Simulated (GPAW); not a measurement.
# Angle-resolved view of monolayer T-ZrS2, strain +5 %, part 2 of 2

How far below the vacuum do the levels of monolayer T-ZrS2, strain +5 % lie, and where along the normal do they sit?

GPAW 26.7.0; DFT, PBEsol, PAW datasets of GPAW, plane waves, scalar-relativistic.

So far: Set-up; Relaxation.

## 3. Layer-resolved bands, DOS and potential

The main run: bands along the zone's path, the DOS and the planar potential.

The input, run.py:

```python
import json
import numpy as np
from ase import Atoms
from ase.parallel import paropen
from gpaw import GPAW, PW, FermiDirac, Mixer, MixerDif, setup_paths

setup_paths.insert(0, '.')
atoms = Atoms(['S', 'Zr', 'S'],
              cell=[[3.811499, 0.0, 0.0], [-1.905749, 3.300855, 0.0], [0.0, 0.0, 17.91564]],
              scaled_positions=[[0.333333, 0.666667, 0.57569], [-0.0, -0.0, 0.5], [0.666667, 0.333333, 0.42431]],
              pbc=(True, True, True))
params = dict(mode=PW(420),
              xc='PBEsol',
              kpts={'size': (12, 12, 1), 'gamma': True},
              occupations=FermiDirac(0.02),
              nbands=-8,
              maxiter=200,
              txt='gs.txt',
              mixer=Mixer(0.05, 8, 80))
atoms.calc = calc = GPAW(**params)
atoms.get_potential_energy()
ef = calc.get_fermi_level()
nk, ns = len(calc.get_ibz_k_points()), calc.get_number_of_spins()
out = dict(free=atoms.get_potential_energy(force_consistent=True), ef=ef, nel=calc.get_number_of_electrons(), cell=atoms.cell[:], frac=atoms.get_scaled_positions(wrap=False),
           eig=[[calc.get_eigenvalues(k, s) for k in range(nk)] for s in range(ns)], forces=atoms.get_forces(apply_constraint=False))
out['v'] = calc.get_electrostatic_potential().mean(axis=(0, 1))
out['site_potential'] = calc.get_atomic_electrostatic_potentials()
dos = calc.dos(shift_fermi_level=False)
e = ef + np.arange(-30, 12, 0.05)
out['e'], out['dos'] = e - ef, dos.raw_dos(e, width=0.12)
kpts = [[0.333333, 0.333333, 0.0], [0.316667, 0.316667, 0.0], [0.3, 0.3, 0.0], [0.283333, 0.283333, 0.0], ..., [0.35, 0.3, 0.0]]  # list cut here
bands = calc.fixed_density(kpts=kpts, symmetry='off', txt='bands.txt', convergence={'bands': -2})
out['band_e'] = [[bands.get_eigenvalues(k, s) for k in range(len(kpts))] for s in range(ns)]
bands.write('bands.gpw', mode='all')
with paropen('out.json', 'w') as f:
    json.dump(out, f, default=lambda a: a.tolist())
```

The run is started by

```bash
> gpaw-setup -f PBEsol S > setup.log
> gpaw-setup -f PBEsol Zr > setup.log
> OMP_NUM_THREADS=1 mpirun -n 2 gpaw python run.py > run.log
```

Numbers of over 12 decimals in the logs are rounded to 6 here.

Output:

```text
__  _  _
 | _ |_)|_||  |
 |__||  | ||/\| - 26.7.0

units:  Angstrom and eV
cores:  2
OpenMP: True

Versions:

Paths:
        _gpaw.cpython-312-x86_64-linux-gnu.so

Git-hashes:

OMP_NUM_THREADS: 1

Environment variables:
  GPAW_CPUPY:          False
  GPAW_DEBUG:          False
  GPAW_MPI_BACKEND:    cgpaw
  GPAW_MPI_OPTIONS:    None
  GPAW_NO_C_EXTENSION: False
  GPAW_NO_GPU_MPI:     False
  GPAW_TRACE:          False
  GPAW_USE_GPUS:       False

Input parameters:
  mode=PW(ecut=420.0),
  kpts=MonkhorstPack(size=(12, 12, 1), gamma=True),
  maxiter=200,
  mixer=Pulay(name='pulay', nmaxold=8, beta=0.05, weight=80, sigma=0.015, g_ss=None),
  nbands=-8,
  occupations=Occupations(name='fermi-dirac', width=0.02, fixmagmom=False),
  xc=XC(name='PBEsol')

Diagonalizing LCAO Hamiltonian
Converting LCAO to pw mode

         S

       Zr
             S

Atoms  # Å, Bohr magnetons
|   | symbol |         x |        y |         z |    initial magnetic moments |
|---|--------|-----------|----------|-----------|-----------------------------|
| 0 |      S | -0.000002 | 2.200571 | 10.313855 | ( 0.0000,  0.0000,  0.0000) |
| 1 |     Zr |  0.000000 | 0.000000 |  8.957820 | ( 0.0000,  0.0000,  0.0000) |
| 2 |      S |  1.905752 | 1.100284 |  7.601785 | ( 0.0000,  0.0000,  0.0000) |

Unit cell  # Å
| periodic |         x |        y |         z |   lengths |     angles |
|----------|-----------|----------|-----------|-----------|------------|
|      yes |  3.811499 | 0.000000 |  0.000000 |  3.811499 |  90.000000 |
|      yes | -1.905749 | 3.300855 |  0.000000 |  3.811499 |  90.000000 |
|      yes |  0.000000 | 0.000000 | 17.915640 | 17.915640 | 119.999993 |

Number of symmetries: 2
Symmetry operations  # r_c * U_cc + t_c -> r_c
|   | kind |            matrix            |
|---|------|------------------------------|
| 0 |  E   |  1, 0, 0,  0, 1, 0,  0, 0, 1 |
| 1 |  i   | -1, 0, 0,  0,-1, 0,  0, 0,-1 |

BZ-sampling:
  Number of BZ points: 144
  Number of IBZ points: 74

  Monkhorst-Pack size: [12, 12, 1]
  Monkhorst-Pack shift: [0.041667, 0.041667, 0.0]

K-points  # in reciprocal-cell coordinates
|     |                                coordinates |     weight |
|-----|--------------------------------------------|------------|
|   0 | ( -0.00000000,  -0.00000000,   0.00000000) | 0.00694444 |
|   1 | ( -0.00000000,   0.08333333,   0.00000000) | 0.01388889 |
|   2 | ( -0.00000000,   0.16666667,   0.00000000) | 0.01388889 |
|   3 | ( -0.00000000,   0.25000000,   0.00000000) | 0.01388889 |
|   4 | ( -0.00000000,   0.33333333,   0.00000000) | 0.01388889 |
|   5 | ( -0.00000000,   0.41666667,   0.00000000) | 0.01388889 |
|   6 | ( -0.00000000,   0.50000000,   0.00000000) | 0.00694444 |
|   7 | (  0.08333333,  -0.41666667,   0.00000000) | 0.01388889 |
|   8 | (  0.08333333,  -0.33333333,   0.00000000) | 0.01388889 |
|   9 | (  0.08333333,  -0.25000000,   0.00000000) | 0.01388889 |
| ... |                                            |            |
|  73 | (  0.50000000,   0.50000000,   0.00000000) | 0.00694444 |

Plane wave coefficients: 4445
Cutoff: 420.0 eV

Spin-components: 1 (collinear spins)
Bands:           20
Projectors:      16
Spin-degeneracy: 2
Datatype:        complex128

  Storage: CPU
  Wave functions: 104_547_200 bytes (52_273_600 per core)
  Projectors: 120_229_280 bytes (60_114_640 per core)

Parallelization:
  kpt:    2
  domain: 1
  band:   1

Density:
  Valence electrons: 24.0
  Components: 1
  Grid points: [20 20 90]
  Charge: 0.0  # |e|

Potential:
  Grid points: [20 20 90]

species:
  S:
    name:    Sulfur
    Z:       16.0
    valence: 6
    core:    10
    charge:  0.0  # [|e|]
    compensation charges:
      type: gauss
      rc: 0.24  # [Å]
      lmax: 2
    cutoffs:
      filter: 1.77  # [Å]
      core: 1.66  # [Å]
    projectors
    | kind |    occ | energy [eV] | rcut [Å] |
    |------|--------|-------------|----------|
    |   3s |  2.000 |     -17.192 |    0.974 |
    |   3p |  4.000 |      -6.978 |    0.979 |
    |    s |        |      10.020 |    0.974 |
    |    p |        |      20.234 |    0.979 |
    |    d |        |       0.000 |    0.900 |

    Using partial waves for S as LCAO basis

  Zr:
    name:    Zirconium
    Z:       40.0
    valence: 12
    core:    28
    charge:  0.0  # [|e|]
    compensation charges:
      type: gauss
      rc: 0.40  # [Å]
      lmax: 2
    cutoffs:
      filter: 2.39  # [Å]
      core: 1.59  # [Å]
    projectors
    | kind |    occ | energy [eV] | rcut [Å] |
    |------|--------|-------------|----------|
    |   4s |  2.000 |     -54.429 |    1.323 |
    |   5s |  2.000 |      -4.463 |    1.323 |
    |   4p |  6.000 |     -32.434 |    1.334 |
    |   5p |  0.000 |      -1.454 |    1.334 |
    |   4d |  2.000 |      -3.613 |    1.244 |
    |    d |        |      23.598 |    1.244 |

    Using partial waves for Zr as LCAO basis

Reference energy: -119518.249540  # eV

eigensolver:
  PPCG
  Converge bands: occupied
  niter=2

density mixing:
  Pulay-Mixer
  Linear mixing parameters: 0.05
  Old densities: 8
  Fourier metric: weight=80, sigma=0.015

occupation numbers:
  Fermi-Dirac:
    width: 0.0200  # eV

poisson solver:
  ecut: 3360.0  # eV

xc functional:
  name: PBEsol with 2 nearest neighbor stencil

Initialization done in: 3.592 s

convergence criteria:
- Maximum [total energy] change in last 3 cyles: 0.0005 eV / valence electron
- Maximum integral of absolute [dens]ity change: 0.0001 electrons / valence electron
- Maximum integral of absolute [eigenst]ate change: 4e-08 eV^2 / valence electron
maximum number of iterations: 200

SCF iterations
|iter     |     time |      energy | eigst |  dens |
|---------|----------|-------------|-------|-------|
|iter:   1|          |  -22.002799 | +0.31 |       |
|iter:   2|          |  -21.818987 | -1.40 | -1.01 |
|iter:   3|          |  -21.214633 | -1.15 | -1.07 |
|iter:   4|          |  -21.190626 | -2.40 | -1.38 |
|iter:   5|          |  -21.168383 | -2.10 | -1.45 |
|iter:   6|          |  -21.167700 | -3.18 | -1.72 |
|iter:   7|          |  -21.166546c| -3.39 | -2.12 |
|iter:   8|          |  -21.166685c| -4.16 | -2.86 |
|iter:   9|          |  -21.166510c| -4.13 | -2.89 |
|iter:  10|          |  -21.166491c| -5.58 | -3.21 |
|iter:  11|          |  -21.166474c| -5.35 | -3.33 |
|iter:  12|          |  -21.166474c| -6.16 | -3.85 |
|iter:  13|          |  -21.166474c| -7.55c| -4.52c|

Converged in 13 steps
SCF loop duration: 48.652 s (3.742 s/step)
Energy contributions relative to reference atoms: (reference = -119518.249540)

Energy contributions:
  Kinetic:          11.658126
  Coulomb:         -16.241901
  Zero:              0.269893
  External:          0.000000
  Xc:              -16.852592
  Entropy:          -0.000000
  Spinorbit:         0.000000
  ----------------------------
  Free energy:     -21.166474
  Extrapolated:    -21.166474

dipole moment: (-6.968391, -12.069604, 0.000005)  # |e|*Ang

Fermi level: -2.539
Eigenvalues  # (at kpt = [-0.000, -0.000, 0.000])
| band index |      eig [eV] | occ [0-2] |
|------------|---------------|-----------|
|          0 |       -51.994 |     2.000 |
|        ... |               |           |
|          4 |       -15.320 |     2.000 |
|          5 |       -14.054 |     2.000 |
|          6 |        -6.479 |     2.000 |
|          7 |        -5.931 |     2.000 |
|          8 |        -5.931 |     2.000 |
|          9 |        -3.638 |     2.000 |
|         10 |        -3.192 |     2.000 |
|         11 |        -3.192 |     2.000 |
|         12 |        -1.535 |     0.000 |
|         13 |        -1.535 |     0.000 |
|         14 |        -0.297 |     0.000 |
|         15 |         2.318 |     0.000 |
|         16 |         2.318 |     0.000 |
|         17 |         2.436 |     0.000 |
|         18 |         2.885 |     0.000 |
|         19 |         3.611 |     0.000 |

Gap: 1.562 eV
Transition (v -> c):
  (s=0, k=0, n=11, [-0.00, -0.00, 0.00]) -> (s=0, k=73, n=12, [0.50, 0.50, 0.00])
Direct/indirect transitions are different
Direct gap: 1.656 eV
Transition at: (s=0, k=0, n=11, [-0.00, -0.00, 0.00])

Forces  # eV/Ang
|        x |        y |        z |
|----------|----------|----------|
| -0.00000 |  0.00001 |  0.01131 |  # S    0
|  0.00000 |  0.00000 |  0.00000 |  # Zr   1
|  0.00000 | -0.00001 | -0.01131 |  # S    2

Force computation time: 0.320  # s

timing:  # [seconds]
  Total:  109.384  # ━━━━━━━━━━━━━━━━━━━━━━━━━━━━━━━━━━━━━━━━━━━━━━━━━━━━━━━━
  Init:     3.182  # ━╸
  SCF:     48.652  # ━━━━━━━━━━━━━━━━━━━━━━━━━
  Forces:   0.320  #

Max RSS: 376.762  # MiB
```

The job ended after 1.9 min (2 MPI ranks of Intel Xeon at 2.80GHz (Skylake/Cascade Lake), shared host).

Numbers from this step:

| Quantity | Value |
| --- | --- |
| free energy | -21.17 eV |
| Fermi energy | -2.539 eV |
| gap on the k-mesh | 1.562 eV |
| ionisation potential, upper face | 6.654 eV |
| upper vacuum level less the lowest empty level (Kohn–Sham affinity) | 5.092 eV |
| ionisation potential, lower face | 6.654 eV |

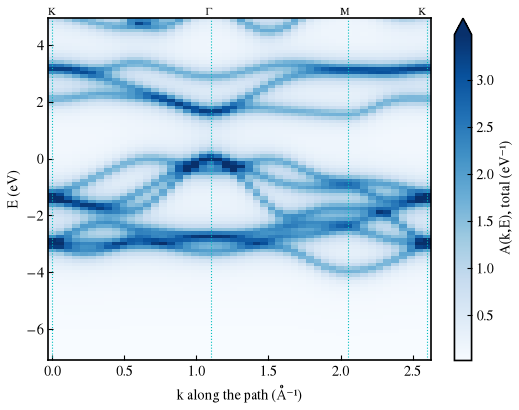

A(k,E), total over k along the path and E. Zero: valence-band maximum.

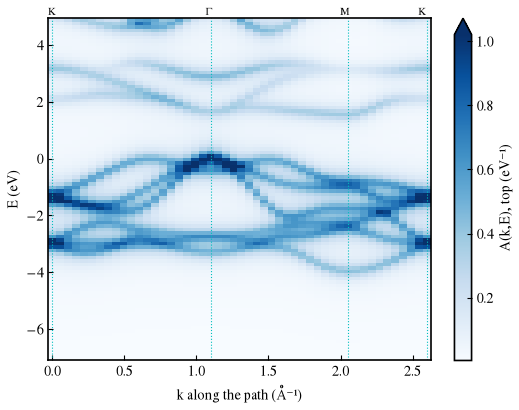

A(k,E), top over k along the path and E. Zero: valence-band maximum.

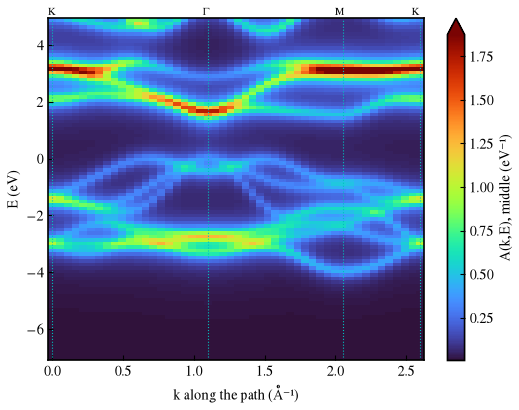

A(k,E), middle over k along the path and E. Zero: valence-band maximum.

Peaks of A(k,E) at the labelled points: for each region the eleven nearest the zero at most, each over 6 % of that point's highest, and the highest may be left out; weight and spread sum the levels within three half widths or 0.3 eV, so near peaks share levels. Peaks of the spectral function, the first 40 of 48 rows:

| point | weight on | E (eV) | A (1/eV) | weight near the peak | rms spread of levels (eV) |
| --- | --- | --- | --- | --- | --- |
| K | total | -2.97 | 4.766 | 3 | 0.027 |
| K | total | -1.41 | 4.174 | 3 | 0.089 |
| K | total | 2.11 | 1.731 | 1 | 0 |
| K | total | 3.17 | 3.277 | 2 | 0 |
| K | top | -2.97 | 1.319 | 0.83 | 0.028 |
| K | top | -1.39 | 1.252 | 0.926 | 0.093 |
| K | top | 2.11 | 0.224 | 0.127 | 0 |
| K | top | 3.17 | 0.392 | 0.236 | 0 |
| K | middle | -2.99 | 0.99 | 0.618 | 0.025 |
| K | middle | -1.43 | 1.096 | 0.702 | 0.053 |
| K | middle | 2.11 | 0.873 | 0.504 | 0 |
| K | middle | 3.17 | 1.896 | 1.166 | 0 |
| Γ | total | -3.27 | 2.004 | 3 | 0.258 |
| Γ | total | -2.75 | 3.41 | 3 | 0.258 |
| Γ | total | -0.41 | 2.223 | 3 | 0.21 |
| Γ | total | -0.01 | 3.534 | 3 | 0.21 |
| Γ | total | 1.65 | 3.304 | 2 | 0 |
| Γ | total | 2.89 | 1.726 | 1 | 0 |
| Γ | top | -3.27 | 0.5 | 0.648 | 0.269 |
| Γ | top | -2.75 | 0.672 | 0.648 | 0.269 |
| Γ | top | -0.41 | 0.633 | 0.958 | 0.2 |
| Γ | top | -0.01 | 1.187 | 0.958 | 0.2 |
| Γ | top | 1.65 | 0.335 | 0.187 | 0 |
| Γ | top | 2.89 | 0.46 | 0.274 | 0 |
| Γ | middle | -3.27 | 0.772 | 1.136 | 0.26 |
| Γ | middle | -2.75 | 1.267 | 1.136 | 0.26 |
| Γ | middle | -0.45 | 0.495 | 0.427 | 0.217 |
| Γ | middle | -0.03 | 0.367 | 0.427 | 0.217 |
| Γ | middle | 1.65 | 1.759 | 1.092 | 0 |
| Γ | middle | 2.89 | 0.313 | 0.161 | 0 |
| M | total | -3.95 | 1.673 | 1 | 0 |
| M | total | -2.35 | 2.922 | 3 | 0.295 |
| M | total | -1.77 | 2.122 | 2 | 0.259 |
| M | total | -0.93 | 2.715 | 2 | 0.101 |
| M | total | 1.55 | 1.686 | 1 | 0 |
| M | total | 3.11 | 3.158 | 2 | 0.034 |
| M | top | -3.95 | 0.43 | 0.255 | 0 |
| M | top | -2.39 | 0.839 | 0.575 | 0.087 |
| M | top | -1.77 | 0.601 | 0.537 | 0.259 |
| M | top | -0.93 | 0.84 | 0.624 | 0.101 |

From the valence-band maximum. Table of planar mean, electrostatic potential by z:

| z (Å) | planar mean, electrostatic potential (eV) |
| --- | --- |
| 0 | 6.65 |
| 2 | 6.65 |
| 4 | 6.65 |
| 6 | 6.41 |
| 8 | -7.01 |
| 10 | -8.20 |
| 12 | 6.47 |
| 14 | 6.65 |
| 16 | 6.65 |

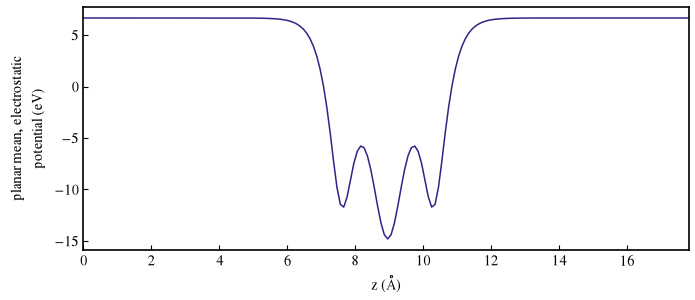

Planar mean, electrostatic potential, plotted against z.

The DOS has structure finer than the step of the table below, so its rows give means over 1 eV, whole bins alone (the curve runs from -13.3 to 5.75 eV). Peaks (eV: height): -10.9: 7.96, -2.9: 5.96, -1.8: 4.87, -0.9: 3.30, 2.0: 3.56, 3.1: 7.93, 5.0: 4.23.

Table of DOS by E, zero at the valence-band maximum; means over each step:

| E (eV) | DOS (states/eV/cell) |
| --- | --- |
| -12 | 0.643 |
| -11 | 3.36 |
| -10 | 2.5e-5 |
| -9 | 0 |
| -8 | 0 |
| -7 | 0 |
| -6 | 0 |
| -5 | 0 |
| -4 | 0.633 |
| -3 | 3.80 |
| -2 | 3.69 |
| -1 | 2.63 |
| 0 | 1.25 |
| 1 | 0.0420 |
| 2 | 2.37 |
| 3 | 3.56 |
| 4 | 0.127 |
| 5 | 2.80 |

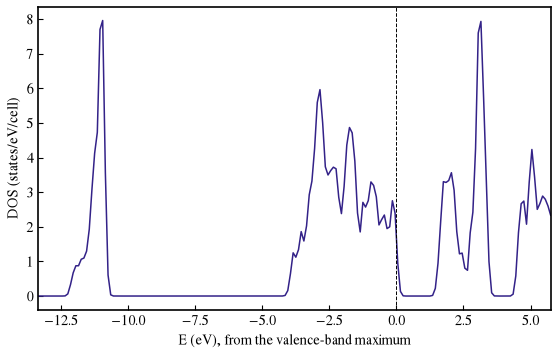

DOS against E.

Electrostatic potential energy averaged over the atom's compensation charge by atom:

| atom | electrostatic potential energy averaged over the atom's compensation charge (eV) |
| --- | --- |
| S1 | -189 |
| Zr2 | -102 |
| S3 | -189 |

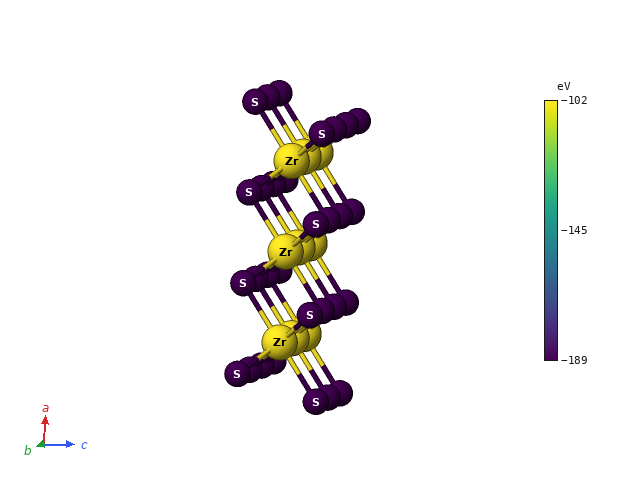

Atoms coloured by electrostatic potential energy averaged over the atom's compensation charge. 2×2×1 cells are drawn. Some periodic images of atoms are drawn too.

States with weight above 0.08 nearest the zero at K of the zone, within the window kept, -4.0 to 4.9 eV (levels that the program groups as degenerate share a row):

| E (eV) | weight, total | weight, top | weight, middle |
| --- | --- | --- | --- |
| -2.99 | 2.00 | 0.53 | 0.46 |
| -2.94 | 1.00 | 0.30 | 0.16 |
| -1.43 | 2.00 | 0.55 | 0.64 |
| -1.24 | 1.00 | 0.37 | 0.06 |
| 2.10 | 1.00 | 0.13 | 0.50 |
| 3.18 | 2.00 | 0.24 | 1.17 |

States with weight above 0.08 nearest the zero at Γ of the zone, within the window kept, -4.0 to 4.9 eV (levels that the program groups as degenerate share a row):

| E (eV) | weight, total | weight, top | weight, middle |
| --- | --- | --- | --- |
| -3.29 | 1.00 | 0.26 | 0.39 |
| -2.74 | 2.00 | 0.38 | 0.74 |
| -0.45 | 1.00 | 0.27 | 0.27 |
| 0.00 | 2.00 | 0.69 | 0.16 |
| 1.66 | 2.00 | 0.19 | 1.09 |
| 2.90 | 1.00 | 0.27 | 0.16 |

States with weight above 0.08 nearest the zero at M of the zone, within the window kept, -4.0 to 4.9 eV (levels that the program groups as degenerate share a row):

| E (eV) | weight, total | weight, top | weight, middle |
| --- | --- | --- | --- |
| -3.96 | 1.00 | 0.26 | 0.27 |
| -2.46 | 1.00 | 0.32 | 0.18 |
| -2.28 | 1.00 | 0.26 | 0.22 |
| -1.76 | 1.00 | 0.28 | 0.30 |
| -1.01 | 1.00 | 0.31 | 0.14 |
| -0.81 | 1.00 | 0.31 | 0.23 |
| 1.56 | 1.00 | 0.23 | 0.29 |
| 3.08 | 1.00 | 0.03 | 0.81 |
| 3.15 | 1.00 | 0.06 | 0.68 |

The largest force component on a free atom is 0.011 eV/Å, so the atoms are at rest for these settings too.

## 4. Outcome

- ionisation potential: 6.65 eV
- electron affinity (Kohn–Sham): 5.09 eV

**Reading.** The valence top of monolayer T-ZrS2, strain +5 % lies 6.65 eV below the vacuum and the lowest empty level 5.09 eV. The gap on the path is indirect, from Γ to M. The strain counts from the parent's lattice, not from this functional's own. The affinity uses the Kohn–Sham gap, which is too small, so the true affinity is lower and the true ionisation potential usually higher.

[Logs are printed without paths, hosts, clocks, repeated set-up lines and the standing remarks that a program may print on its own settings, such as how far it seeks lower states.]

[Hosts, paths, dates, database ids (printed as entryN), source tags and the programs' standing remarks are cut or masked in the printed files.]

[Maps of the electrostatic potential energy from the unnamed code leave out the sawtooth potential of an applied field or a dipole correction, so their vacuum need not be flat; work functions include it.]
